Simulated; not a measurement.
Single-point calculation, with input and output: LaC$_{2}$ (part 1 of 2)

System: LaC$_{2}$ (Immm, 3 atoms in the cell).
Method: DFT, r2SCAN, plane waves, PAW, spin-polarised.

The structure derives from a Materials Project entry.

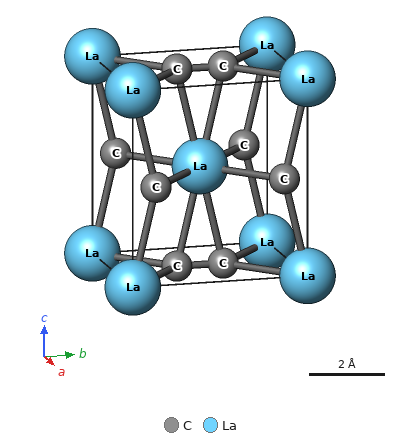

Figure 1. The input geometry (ball-and-stick view of the cell 2 times as large as that of the calculation, set on its symmetry axes, seen slightly off an axis). Near neighbours in the crystal (not all of them lie inside the picture): C has 1 C at 1.29 Å and 4 La at 2.69 to 2.79 Å; La has 8 C at 2.69 to 2.79 Å.

Input file:
```yaml
crystal:
  lattice:
    - [-2.009779043, 2.4292217557, 2.7156005197]
    - [2.009779043, -2.4292217557, 2.7156005197]
    - [2.009779043, 2.4292217557, -2.7156005197]
  atoms:
    - { symbol: C, position: [0.6325326176, 0.5, 0.1325326176], spin: 0.2 }
    - { symbol: C, position: [0.3674673824, 0.5, 0.8674673824], spin: 0.2 }
    - { symbol: La, position: [0.0, 0.0, 0.0], spin: 0.2 }
basis:
  ecutwfc: 500
  ecutrho_ratio: 4
kpoints:
  mp_grid: { grid: [12, 12, 12] }
hamiltonian:
  xc: r2scan
scf:
  occupations: { method: tetrahedron_uncorrected }
output:
  forces: true
  stress: true
  write_density: true
  write_potential: true
  elf: true
  volumetric_format: npy
magnetization:
  spin_polarized: true
```

Run on 2 threads of Intel Xeon @ 2.90GHz (Ice Lake), 64 GiB of memory available, shared host.

Launch command:
```bash
dft run input.yaml --threads 2 --pin off --max-ram 3072MiB --backend cpu --events-out ev --progress --plain --runs-dir out
```

Log:
```
Engine: dft, x86_64-unknown-linux-gnu
Pseudopotentials: kind: paw
Pseudopotential: C, paw, valence charge 4, recommended cutoff 500 eV (meta_gga), C.paw
Pseudopotential: La, paw, valence charge 11, recommended cutoff 500 eV (meta_gga), La.paw
Functional definition: r2SCAN
  parameter k0 = 0.174
  parameter k1 = 0.065
  parameter a1 = 4.9479
  exchange = r2scan_x(k0 = k0, k1 = k1, a1 = a1)
  correlation = r2scan_c
Crystal: 3 atoms, lattice volume = 53.032 Å³
Basis set: ecut = 500 eV, 1351 PW (Γ), exchange–correlation on 128×128×128 points (64 copies of the dense FFT grid, shifted against one another)
Bands: 14, of which v1, the nominal top of the filled ones, is band 10 counted from 1 (9 counted from 0)
Symmetry: 8 space group operations
Space group: Immm (ITA 71), of the structure as read, at distance tolerance 3.8e-5 Å
Magnetic group: BNS 71.533 (UNI 631), of the structure as read, at distance tolerance 3.8e-5 Å
k-points: 280 of 1728
Non-local potential: C, projectors of the file, l = 0: 2, l = 1: 2, l = 2: 1
Non-local potential: La, projectors of the file, l = 0: 3, l = 1: 2, l = 2: 2, l = 3: 3
PAW form: soft (Blöchl's): semilocal exchange-correlation on the pseudo side does not see the compensation charge
PAW frozen core: C, regenerated for the run's functional (the file was generated under x = pbe(κ = 0.804, μ = 0.2195149727645171), c = pbe(β = 0.06672455060314922))
PAW frozen core: La, regenerated for the run's functional (the file was generated under x = pbe(κ = 0.804, μ = 0.2195149727645171), c = pbe(β = 0.06672455060314922))
PAW one-centre angular grid: C, 302 points (default); XC on 239 of its mesh's 2573 points in the sphere
PAW one-centre angular grid: La, 974 points (default); XC on 160 Gauss nodes
Initial density: superposition of atomic densities (chi_scale 0.1, normalization cell, long waves kept (reshape's long-wave potential 0.00 eV rms))
Starting moments: Σ|m| = 0.6 μB on 3 of 3 sites
Initial wavefunctions: pseudopotential atomic-orbital guess
Functional: x = r2scan, c = r2scan; τ floored in thin density (d = 2e-4 eV/Å³)
SCF iter   1: F=—  HF=-6769.243858 eV  |F-HF|=—  |Δ(HF+E_count)|=         —  Δρ=3.96e-2 (↑3.19e-2 ↓3.96e-2)  dr2=2.90e0  dr2_τ=1.38e-1  dr2_m=2.81e-2  M=0.101 μB ∫|m|=0.107 μB  β_m=0.30  ethr=3.10e-3  ⟨swp⟩=4.6  Hψ=38966  notcnv=0
preconditioner: auto → Kerker (q_TF=auto, 2.299 Å⁻¹)  [metal: no gap  n_scr=12 (ndim 8)  ℏωp=21.0 eV  f_vac=0.000]
spin=Collinear: Kerker preconditioning applied to the charge; magnetization (m = ρ↑ − ρ↓) channel mixes plain (no charge-response kernel on spin).
SCF iter   2: F=—  HF=-6768.924520 eV  |F-HF|=—  |Δ(HF+E_count)|=   3.19e-1  Δρ=2.81e-2 (↑2.26e-2 ↓2.81e-2)  dr2=1.40e0  dr2_τ=3.69e-3  dr2_m=1.57e-2  M=0.076 μB ∫|m|=0.082 μB  β_m=0.30  ethr=3.10e-3  ⟨swp⟩=2.7  Hψ=17771  notcnv=0  defer=149  κ⁻¹=1.0e0(r=1)
SCF iter   3: F=—  HF=-6768.710159 eV  |F-HF|=—  |Δ(HF+E_count)|=   2.14e-1  Δρ=8.51e-3 (↑8.51e-3 ↓8.37e-3)  dr2=1.26e-1  dr2_τ=5.49e-3  dr2_m=8.71e-3  M=0.056 μB ∫|m|=0.062 μB  β_m=0.30  ethr=3.10e-3  ⟨swp⟩=4.6  Hψ=17241  notcnv=0  defer=159  κ⁻¹=1.3e-3(r=2)
SCF iter   4: F=—  HF=-6768.749646 eV  |F-HF|=—  |Δ(HF+E_count)|=   3.95e-2  Δρ=4.61e-3 (↑3.25e-3 ↓4.61e-3)  dr2=2.56e-2  dr2_τ=1.61e-4  dr2_m=4.81e-3  M=0.044 μB ∫|m|=0.049 μB  β_m=0.30  ethr=6.63e-4  ⟨swp⟩=3.7  Hψ=17240  notcnv=0  defer=148  κ⁻¹=4.3e-4(r=3)
SCF iter   5: F=—  HF=-6768.754146 eV  |F-HF|=—  |Δ(HF+E_count)|=   4.50e-3  Δρ=3.30e-3 (↑3.30e-3 ↓3.00e-3)  dr2=7.04e-3  dr2_τ=1.01e-4  dr2_m=2.70e-3  M=0.034 μB ∫|m|=0.039 μB  β_m=0.30  ethr=1.34e-4  ⟨swp⟩=2.4  Hψ=13924  notcnv=0  defer=147  κ⁻¹=3.7e-4(r=4)
SCF iter   6: F=—  HF=-6768.757055 eV  |F-HF|=—  |Δ(HF+E_count)|=   2.91e-3  Δρ=1.96e-3 (↑1.73e-3 ↓1.96e-3)  dr2=4.82e-4  dr2_τ=1.44e-5  dr2_m=1.54e-3  M=0.027 μB ∫|m|=0.032 μB  β_m=0.30  ethr=3.71e-5  ⟨swp⟩=2.9  Hψ=13598  notcnv=0  defer=148  κ⁻¹=6.1e-6(r=5)
SCF iter   7: F=—  HF=-6768.758376 eV  |F-HF|=—  |Δ(HF+E_count)|=   1.32e-3  Δρ=1.61e-3 (↑1.61e-3 ↓1.20e-3)  dr2=5.36e-4  dr2_τ=7.19e-6  dr2_m=8.86e-4  M=0.021 μB ∫|m|=0.025 μB  β_m=0.38  ethr=2.54e-6  ⟨swp⟩=3.4  Hψ=16861  notcnv=0  defer=149
Mixer restart at iter 7: flushing history
spin-set hold released at iteration 7 (site moments contracting): the magnetisation degrees of freedom join the quasi-Newton model from the next iteration; the mixer history was flushed
SCF iter   8: F=—  HF=-6768.758949 eV  |F-HF|=—  |Δ(HF+E_count)|=   5.73e-4  Δρ=1.11e-3 (↑1.11e-3 ↓8.53e-4)  dr2=2.26e-4  dr2_τ=3.41e-6  dr2_m=4.37e-4  M=0.016 μB ∫|m|=0.020 μB  β_m=0.54  ethr=2.54e-6  ⟨swp⟩=2.7  Hψ=11871  notcnv=0  defer=145  κ⁻¹=1.0e0(r=1)
SCF iter   9: F=—  HF=-6768.759567 eV  |F-HF|=—  |Δ(HF+E_count)|=   6.18e-4  Δρ=1.97e-4 (↑1.54e-4 ↓1.97e-4)  dr2=1.73e-5  dr2_τ=2.82e-7  dr2_m=1.09e-5  M=0.004 μB ∫|m|=0.006 μB  β_m=1.17  ethr=1.19e-6  ⟨swp⟩=3.9  Hψ=16970  notcnv=0  defer=150  κ⁻¹=9.1e-3(r=2)
SCF iter  10: F=—  HF=-6768.759599 eV  |F-HF|=—  |Δ(HF+E_count)|=   3.20e-5  Δρ=7.96e-5 (↑6.62e-5 ↓7.96e-5)  dr2=8.91e-6  dr2_τ=1.02e-7  dr2_m=4.87e-7  M=0.001 μB ∫|m|=0.001 μB  β_m=0.30  ethr=9.09e-8  ⟨swp⟩=3.2  Hψ=16894  notcnv=0  defer=144  κ⁻¹=5.7e-3(r=3)
SCF iter  11: F=—  HF=-6768.759601 eV  |F-HF|=—  |Δ(HF+E_count)|=   2.04e-6  Δρ=5.92e-5 (↑5.92e-5 ↓4.56e-5)  dr2=2.76e-6  dr2_τ=2.27e-8  dr2_m=7.81e-7  M=-0.001 μB ∫|m|=0.001 μB  β_m=0.34  ethr=4.69e-8  ⟨swp⟩=3.4  Hψ=16712  notcnv=0  defer=148  κ⁻¹=2.4e-4(r=4)
SCF iter  12: F=—  HF=-6768.759606 eV  |F-HF|=—  |Δ(HF+E_count)|=   4.92e-6  Δρ=1.49e-5 (↑1.32e-5 ↓1.49e-5)  dr2=3.36e-7  dr2_τ=2.67e-9  dr2_m=4.36e-8  M=-0.000 μB ∫|m|=0.000 μB  β_m=0.32  ethr=1.45e-8  ⟨swp⟩=3.3  Hψ=16903  notcnv=0  defer=149  κ⁻¹=4.7e-5(r=5)
SCF iter  13: F=—  HF=-6768.759606 eV  |F-HF|=—  |Δ(HF+E_count)|=   1.41e-8  Δρ=9.92e-6 (↑9.24e-6 ↓9.92e-6)  dr2=7.70e-8  dr2_τ=6.06e-10  dr2_m=3.28e-8  M=-0.000 μB ∫|m|=0.000 μB  β_m=0.52  ethr=5.26e-10  ⟨swp⟩=9.7  Hψ=49342  notcnv=0  κ⁻¹=2.5e-5(r=6)
iter 14 did not close the SCF: its close was put off for a magnetic moment that had not settled (scf_convergence_deferred on its scf_iter line)
SCF iter  14: F=-6768.759606 eV  HF=-6768.759606 eV  |F-HF|=1.93e-8  |Δ(HF+E_count)|=   1.44e-7  Δρ=2.20e-6 (↑2.17e-6 ↓2.20e-6)  dr2=9.12e-9  dr2_τ=1.02e-10  dr2_m=3.44e-10  M=-0.000 μB ∫|m|=0.000 μB  β_m=0.30  ethr=4.05e-10  ⟨swp⟩=8.3  Hψ=45090  notcnv=0  κ⁻¹=4.0e-6(r=7)
iter 15 did not close the SCF: its close was put off for a magnetic moment that had not settled (scf_convergence_deferred on its scf_iter line)
SCF iter  15: F=-6768.759606 eV  HF=-6768.759606 eV  |F-HF|=6.76e-9  |Δ(HF+E_count)|=   1.41e-8  Δρ=1.67e-6 (↑1.67e-6 ↓1.66e-6)  dr2=4.36e-9  dr2_τ=3.12e-11  dr2_m=3.59e-10  M=-0.000 μB ∫|m|=0.000 μB  β_m=0.30  ethr=4.80e-11  ⟨swp⟩=5.4  Hψ=48949  notcnv=0  κ⁻¹=5.0e-7(r=8)
SCF iter  16: F=-6768.759606 eV  HF=-6768.759606 eV  |F-HF|=1.11e-9  |Δ(HF+E_count)|=   6.62e-9  Δρ=3.04e-7 (↑2.53e-7 ↓3.04e-7)  dr2=1.44e-10  dr2_τ=1.52e-12  dr2_m=1.60e-11  M=-0.000 μB ∫|m|=0.000 μB  ethr=2.30e-11  ⟨swp⟩=5.5  Hψ=48307  notcnv=0
SCF 1 converged in 16 iterations: F = -6768.759606 eV  dr2 = 1.44e-10
  greatest PAW one-centre occupation: 0.967 electrons in one spin orbital (limit 2), on the La atom at site 2 (counted from 0), in its partial waves of l = 0
```

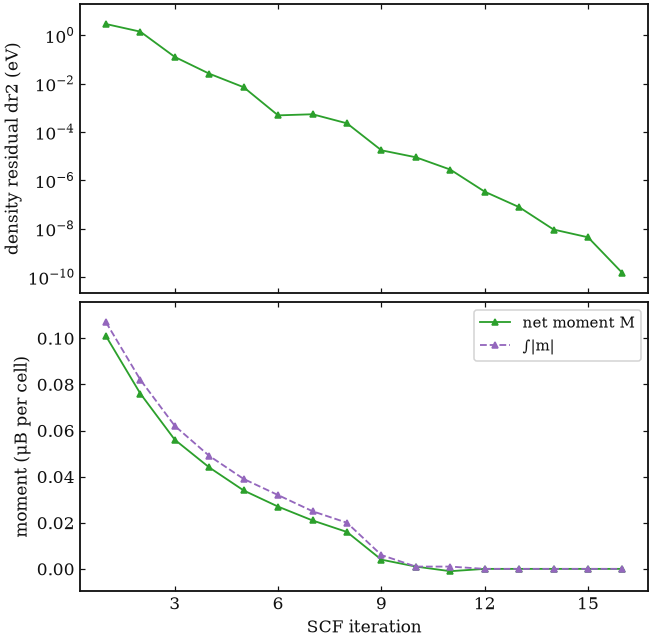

Figure 2. Convergence of the self-consistent field: density residual dr2 and magnetic moment against the SCF iteration. The residual falls almost steadily, with no more than small rises. The net moment goes from 0.1 to 0.0 μB per cell, and ∫|m| falls to zero.

```
WARN: the starting moments were not kept: the SCF closed with an absolute magnetisation of 3.3e-6 μB, where they sum to 0.6 μB in size (3 sites). That is at most 0.1 of that sum. Measured as dr2_m measures the in/out step, that magnetisation stands 1.9e-12 eV from none, at or under the dr2_threshold of 1.0e-7 eV: it is no larger than a step whose dr2_m would equal this threshold. The system may hold no moment; this SCF shows only that its start led to no more than that. To try another start: raise the starting moments (crystal.atoms[].spin, magnetization.per_species, magnetization.initial_magnetization, or on a non-collinear deck that types none of these the spinor_matrix: blocks that start its atoms; where the total moment is fixed, keep their sum and leave initial_magnetization as it is; typed ones take the place of any that the run laid by itself, positive ones on a crystal's lanthanoids without a Hubbard term where scf.initial_density.shell_occupations: [] is typed) or, if the notice of its spin-set hold's release reads "site moments contracting" or "site moments show no strong build", lengthen the hold (scf.mixing.spin_hold: { on: { confirm: 4 } }). Each may lead to a state that holds a moment. A second SCF, from the converged charge density, with the starting moments and any scf.initial_density.shell_occupations laid on it anew, would have followed, and was not run: the deck does not ask for one (magnetization.retry_lost_moments is false, the default). To let it run, set magnetization.retry_lost_moments: true and run the deck again, where that key's refused combinations let it; where memory then withholds it, that run's warning says so.
this state was not tested for a lower state beside it, because the mixer in use, unlike msr1, does not test its closes by its own steps (another_mixer; see scf.mixing.algorithm and scf.lower_state_search)
SCF converged after 16 iterations
Magnetization: -0.0000 μB (9.5000 up, 9.5000 down)
Absolute magnetization: 0.0000 μB (∫|ρ↑−ρ↓|, with the PAW one-centre terms)
Spin contamination: 0.0000 ħ² per cell (⟨S²⟩ above its minimum at these occupations)
Per-site moments (μB) at R_I (Å): [(-4.265294126596535e-8, 0.5312193447227516), (-4.265294125759263e-8, 0.5312193447227516), (-2.5542528215976904e-7, 1.1088946491345308)]
Free energy (F): -6768.759606 eV
Harris-Foulkes:  -6768.759606 eV  (|F-HF|=1.11e-9)
Internal energy: -6768.759606 eV  (E = F + TS)
E sigma→0 (E₀):  -6768.759606 eV
Entropy (-TS):   -0.000000 eV (-0.000 meV/atom)
Fermi energy:    10.357316 eV
```

The run behind this (3 atoms in its input) took 81 s (wall time) on 2 threads of Intel Xeon Platinum 8375C (Ice Lake). The machine was shared with other jobs. The program was a development build.
